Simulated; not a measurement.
# AlPH (doublet): correlated methods under varied settings at distance Al1–P2 = 1.909 Å

Aim: run AlPH (doublet) at one geometry under a spread of methods and options, and see what each costs and gives.

Program: an electronic-structure code, Gaussian basis. Level of theory: the settings change from run to run. These are calculated values, not measurements.

24 further runs of the same task are left out: 22 that didn't finish, 2 set aside as unsound or not needed.

## Step 1: What is computed

The geometry derives from a PBE0/def2-TZVP stationary point (not a proven minimum). One bond is set to the value named and the two fragments are kept rigid.

3 atoms, charge 0, spin multiplicity 2.

Atoms are counted from 1 here; the program's logs count them from 0.

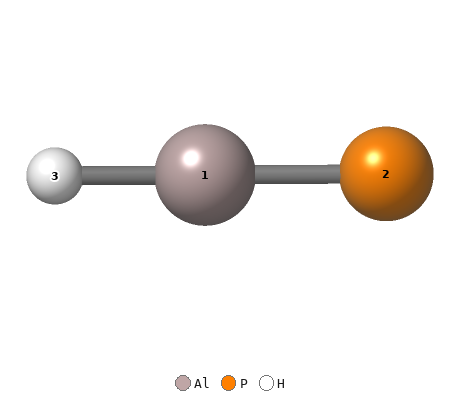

The geometry (aluminium light grey, phosphorus orange, hydrogen white); atoms are numbered from 1 in the order of the file.

Coordinates:

```xyz
3
charge 0, multiplicity 2
Al    0.0000    0.0000    0.1092
P     0.0000    0.0000   -1.7998
H     0.0000    0.0000    1.6906
```

## Step 2: CCSD(T) on ROHF/6-31G

Input file in.yaml:

```yaml
crystal:
  periodic: [false, false, false]
  atoms:
    - {symbol: Al, position_ang: [0.000000, 0.000000, 0.109200]}
    - {symbol: P, position_ang: [0.000000, 0.000000, -1.799800]}
    - {symbol: H, position_ang: [0.000000, 0.000000, 1.690600]}
basis:
  gaussian: {orbitals: 6-31G}
magnetization: {spin_polarized: false, initial_magnetization: 1}
correlation: {method: ccsd_t, electrons: valence}
scf: {lower_state_search: off}
output: {forces: true}
```

Command:

```sh
> dft run in.yaml --threads 1 --pin off --events-out ev --progress --plain --max-ram 2393MiB
```

Log, cut to the lines that bear on the results:

```text
Functional definition: HF
  name "HF"
  cite "Fock, Z. Phys. 61, 126 (1930) doi:10.1007/BF01340294"
  parent pbe
[...]
310 factors; integrals over basis functions are off by at most 1.2e-4 eV
[...]
mean field -15866.09949440 eV, -583.0684019905 hartree, gradient 1.5e-6 eV, S^2 0.750000; 0 other end points of the search recorded, 0 dependent functions left out
10 core orbitals not correlated: weight in the atoms' cores, before any rotation towards them, 1.000 or more for the frozen orbitals, at most 0.000 for the correlated occupied ones
reference -15866.09949440 eV, -583.0684019905 hartree; 5, 4 occupied and 13, 14 virtual orbitals, 310 factors
second order -1.98985565 eV of doubles, -0.00923305 eV of singles
cycle   1  -2.29432290 eV  change   -3.0e-1 eV  update   8.1e-2
[...]
cycle  15  -2.50533031 eV  change   -2.3e-7 eV  update   2.2e-7
perturbative correction -0.07934848 eV, -0.0029160028 hartree
[...]
Total energy: -15868.68417318 eV, -583.1633871840 hartree
Atom 0 at     0.000000     0.000000     0.109200 Å, force     0.000000     0.000000     8.998657 eV/Å
Atom 1 at     0.000000     0.000000    -1.799800 Å, force    -0.000000     0.000000    -9.409446 eV/Å
Atom 2 at     0.000000     0.000000     1.690600 Å, force     0.000000    -0.000000     0.410789 eV/Å
Dipole moment:     0.000000    -0.000000     0.510162 e Å
Checks for a lower state left out: starts, cluster_reference, orbital_swaps, neighbouring_geometries, increment
```

Wall time 0.72 s (1 thread of Arm Neoverse V1, shared host).

From the report: correlation -2.5847 eV; T1 0.026; largest double amplitude 0.10.

## Step 3: MP2 on ROHF/6-31G

Input file in.yaml:

```yaml
crystal:
  periodic: [false, false, false]
  atoms:
    - {symbol: Al, position_ang: [0.000000, 0.000000, 0.109200]}
    - {symbol: P, position_ang: [0.000000, 0.000000, -1.799800]}
    - {symbol: H, position_ang: [0.000000, 0.000000, 1.690600]}
basis:
  gaussian: {orbitals: 6-31G, point_charges: [{charge: 0.50, position_ang: [2.757, 0.509, -0.498]}]}
magnetization: {spin_polarized: false, initial_magnetization: 1}
hamiltonian: {pseudopotentials: {relativity: scalar}}
correlation: {method: mp2, electrons: outside_noble_gas}
```

Same command.

Log, cut to the lines that bear on the results:

```text
Functional definition: HF
  name "HF"
  cite "Fock, Z. Phys. 61, 126 (1930) doi:10.1007/BF01340294"
  parent pbe
[...]
313 factors; integrals over basis functions are off by at most 1.2e-4 eV
[...]
mean field -15896.91377433 eV, -584.2008058915 hartree, gradient 1.3e-6 eV, S^2 0.750000; 8 other end points of the search recorded, 0 dependent functions left out
[...]
10 core orbitals not correlated: weight in the atoms' cores, before any rotation towards them, 1.000 or more for the frozen orbitals, at most 0.000 for the correlated occupied ones
reference -15896.91377433 eV, -584.2008058915 hartree; 5, 4 occupied and 13, 14 virtual orbitals, 313 factors
second order -2.02225705 eV of doubles, -0.00956521 eV of singles
Total energy: -15898.94559659 eV, -584.2754739822 hartree
Relativity: scalar
```

Run time: 0.75 s. Hardware: 1 thread of Arm Neoverse V1, shared host.

## Step 4: MRCISD+Q(relaxed)(5,6)/6-31G

Input file in.yaml:

```yaml
crystal:
  periodic: [false, false, false]
  atoms:
    - {symbol: Al, position_ang: [0.000000, 0.000000, 0.109200]}
    - {symbol: P, position_ang: [0.000000, 0.000000, -1.799800]}
    - {symbol: H, position_ang: [0.000000, 0.000000, 1.690600]}
basis:
  gaussian: {orbitals: 6-31G}
magnetization: {spin_polarized: false, initial_magnetization: 1}
hamiltonian: {pseudopotentials: {relativity: scalar}}
correlation: {method: fic_mrcisd_q_relaxed, electrons: valence, active_space: {window: {electrons: 5, orbitals: 6}, states: [{multiplicity: 2, weights: [1, 1, 1]}, {multiplicity: 4, weights: [1]}], root: 2}}
scf: {lower_state_search: light}
```

The command is unchanged.

Log:

```text
Functional definition: HF
  name "HF"
  cite "Fock, Z. Phys. 61, 126 (1930) doi:10.1007/BF01340294"
  parent pbe
  exchange = exact_x
  correlation = 0
544 factors; integrals over basis functions are off by at most 6.1e-8 eV
mean field evaluation 1: about -15896.0562 eV, gradient 1.1e1 eV
mean field evaluation 2: about -15896.0613 eV, gradient 1.1e1 eV
mean field evaluation 4: about -15896.8034 eV, gradient 1.5e0 eV
mean field evaluation 8: about -15896.8291 eV, gradient 1.1e-3 eV
mean field evaluation 16: about -15896.8288 eV, gradient 2.4e-1 eV
mean field evaluation 32: about -15895.6022 eV, gradient 5.8e-3 eV
mean field -15896.82913786 eV, -584.1976955584 hartree, gradient 1.5e-6 eV, S^2 0.750000; 6 other end points of the search recorded, 0 dependent functions left out
reference -15896.82913786 eV, -584.1976955584 hartree; 15, 14 occupied and 13, 14 virtual orbitals, 544 factors
state -15897.86339882 eV, -584.2357039477 hartree
state -15897.83188160 eV, -584.2345457114 hartree
state -15896.67143631 eV, -584.1919001334 hartree
contracted CI cycle   1: correlation 0.00000000 eV, 0.0000000000 hartree, residual 7.56e0 eV
contracted CI cycle   2: correlation -1.40887943 eV, -0.0517753641 hartree, residual 1.73e0 eV
contracted CI cycle   3: correlation -1.49726779 eV, -0.0550235764 hartree, residual 6.61e-1 eV
contracted CI cycle   4: correlation -1.50820365 eV, -0.0554254619 hartree, residual 3.67e-1 eV
contracted CI cycle   5: correlation -1.51175085 eV, -0.0555558192 hartree, residual 1.57e-1 eV
contracted CI cycle   6: correlation -1.51244735 eV, -0.0555814148 hartree, residual 6.55e-2 eV
contracted CI cycle   7: correlation -1.51256446 eV, -0.0555857186 hartree, residual 2.52e-2 eV
contracted CI cycle   8: correlation -1.51258211 eV, -0.0555863674 hartree, residual 1.14e-2 eV
contracted CI cycle   9: correlation -1.51258576 eV, -0.0555865014 hartree, residual 4.32e-3 eV
contracted CI cycle  10: correlation -1.51258630 eV, -0.0555865211 hartree, residual 1.59e-3 eV
contracted CI cycle  11: correlation -1.51258637 eV, -0.0555865238 hartree, residual 6.85e-4 eV
state -15897.86339882 eV, -584.2357039477 hartree; corrected -15899.44956659 eV, -584.2939945381 hartree
contracted CI cycle   1: correlation 0.00000000 eV, 0.0000000000 hartree, residual 7.63e0 eV
contracted CI cycle   2: correlation -1.43488425 eV, -0.0527310237 hartree, residual 1.77e0 eV
contracted CI cycle   3: correlation -1.52391074 eV, -0.0560026869 hartree, residual 7.40e-1 eV
contracted CI cycle   4: correlation -1.53800453 eV, -0.0565206239 hartree, residual 3.81e-1 eV
contracted CI cycle   5: correlation -1.54182128 eV, -0.0566608868 hartree, residual 1.72e-1 eV
contracted CI cycle   6: correlation -1.54256416 eV, -0.0566881875 hartree, residual 7.91e-2 eV
contracted CI cycle   7: correlation -1.54276161 eV, -0.0566954436 hartree, residual 3.43e-2 eV
contracted CI cycle   8: correlation -1.54279510 eV, -0.0566966741 hartree, residual 1.34e-2 eV
contracted CI cycle   9: correlation -1.54280030 eV, -0.0566968652 hartree, residual 4.55e-3 eV
contracted CI cycle  10: correlation -1.54280088 eV, -0.0566968867 hartree, residual 1.67e-3 eV
contracted CI cycle  11: correlation -1.54280096 eV, -0.0566968896 hartree, residual 6.71e-4 eV
state -15897.83188160 eV, -584.2345457114 hartree; corrected -15899.45085071 eV, -584.2940417288 hartree
contracted CI cycle   1: correlation 0.00000000 eV, 0.0000000000 hartree, residual 7.95e0 eV
contracted CI cycle   2: correlation -1.64373291 eV, -0.0604060701 hartree, residual 2.03e0 eV
contracted CI cycle   3: correlation -1.76764436 eV, -0.0649597322 hartree, residual 9.59e-1 eV
contracted CI cycle   4: correlation -1.79289364 eV, -0.0658876261 hartree, residual 5.27e-1 eV
contracted CI cycle   5: correlation -1.80010580 eV, -0.0661526679 hartree, residual 2.60e-1 eV
contracted CI cycle   6: correlation -1.80215101 eV, -0.0662278281 hartree, residual 1.11e-1 eV
contracted CI cycle   7: correlation -1.80262007 eV, -0.0662450659 hartree, residual 5.22e-2 eV
contracted CI cycle   8: correlation -1.80271499 eV, -0.0662485541 hartree, residual 2.53e-2 eV
contracted CI cycle   9: correlation -1.80273828 eV, -0.0662494098 hartree, residual 1.12e-2 eV
contracted CI cycle  10: correlation -1.80274279 eV, -0.0662495757 hartree, residual 4.70e-3 eV
contracted CI cycle  11: correlation -1.80274354 eV, -0.0662496033 hartree, residual 2.28e-3 eV
contracted CI cycle  12: correlation -1.80274368 eV, -0.0662496085 hartree, residual 1.25e-3 eV
state -15896.67143631 eV, -584.1919001334 hartree; corrected -15898.59890660 eV, -584.2627333602 hartree
state -15894.46298265 eV, -584.1107409585 hartree
contracted CI cycle   1: correlation 0.00000000 eV, 0.0000000000 hartree, residual 7.54e0 eV
contracted CI cycle   2: correlation -1.52253654 eV, -0.0559521858 hartree, residual 1.80e0 eV
contracted CI cycle   3: correlation -1.63391944 eV, -0.0600454319 hartree, residual 6.95e-1 eV
contracted CI cycle   4: correlation -1.64986789 eV, -0.0606315265 hartree, residual 3.26e-1 eV
contracted CI cycle   5: correlation -1.65324501 eV, -0.0607556335 hartree, residual 1.41e-1 eV
contracted CI cycle   6: correlation -1.65392249 eV, -0.0607805303 hartree, residual 5.08e-2 eV
contracted CI cycle   7: correlation -1.65401165 eV, -0.0607838070 hartree, residual 1.97e-2 eV
contracted CI cycle   8: correlation -1.65402457 eV, -0.0607842817 hartree, residual 8.20e-3 eV
contracted CI cycle   9: correlation -1.65402690 eV, -0.0607843675 hartree, residual 3.69e-3 eV
contracted CI cycle  10: correlation -1.65402752 eV, -0.0607843901 hartree, residual 1.92e-3 eV
contracted CI cycle  11: correlation -1.65402771 eV, -0.0607843971 hartree, residual 1.18e-3 eV
state -15894.46298265 eV, -584.1107409585 hartree; corrected -15896.22719232 eV, -584.1755744679 hartree
Total energy: -15898.59890660 eV, -584.2627333602 hartree
Relativity: scalar
```

Run time: 3 s. Hardware: 1 thread of Arm Neoverse V1, shared host.

From the report: 76 determinants; active occupations (of the averaged states) 1.72, 1.47, 1.46, 0.29, 0.04, 0.02.

## Step 5: HF/6-31G

Input file in.yaml:

```yaml
crystal:
  periodic: [false, false, false]
  atoms:
    - {symbol: Al, position_ang: [0.000000, 0.000000, 0.109200]}
    - {symbol: P, position_ang: [0.000000, 0.000000, -1.799800]}
    - {symbol: H, position_ang: [0.000000, 0.000000, 1.690600]}
basis:
  gaussian: {orbitals: 6-31G}
magnetization: {spin_polarized: false, initial_magnetization: 1}
hamiltonian: {xc: hf}
output: {orbitals: {seedname: orbitals}}
```

Launched as before.

Log:

```text
Functional definition: HF
  name "HF"
  cite "Fock, Z. Phys. 61, 126 (1930) doi:10.1007/BF01340294"
  parent pbe
  exchange = exact_x
  correlation = 0
310 factors; integrals over basis functions are off by at most 1.2e-4 eV
mean field evaluation 1: about -15865.3240 eV, gradient 1.1e1 eV
mean field evaluation 2: about -15865.3287 eV, gradient 1.2e1 eV
mean field evaluation 4: about -15866.0738 eV, gradient 1.5e0 eV
mean field evaluation 8: about -15866.0995 eV, gradient 1.1e-3 eV
mean field evaluation 16: about -15865.6854 eV, gradient 2.2e0 eV
mean field evaluation 32: about -15866.0623 eV, gradient 1.4e0 eV
mean field -15866.09949440 eV, -583.0684019905 hartree, gradient 3.0e-5 eV, S^2 0.750000; 1 other end points of the search recorded, 0 dependent functions left out
reference -15866.09949440 eV, -583.0684019905 hartree; 15, 14 occupied and 13, 14 virtual orbitals, 310 factors
Total energy: -15866.09949440 eV, -583.0684019905 hartree
```

It took 0.27 s on 1 thread of Arm Neoverse V1, shared host.

[end of part 1 of 2]
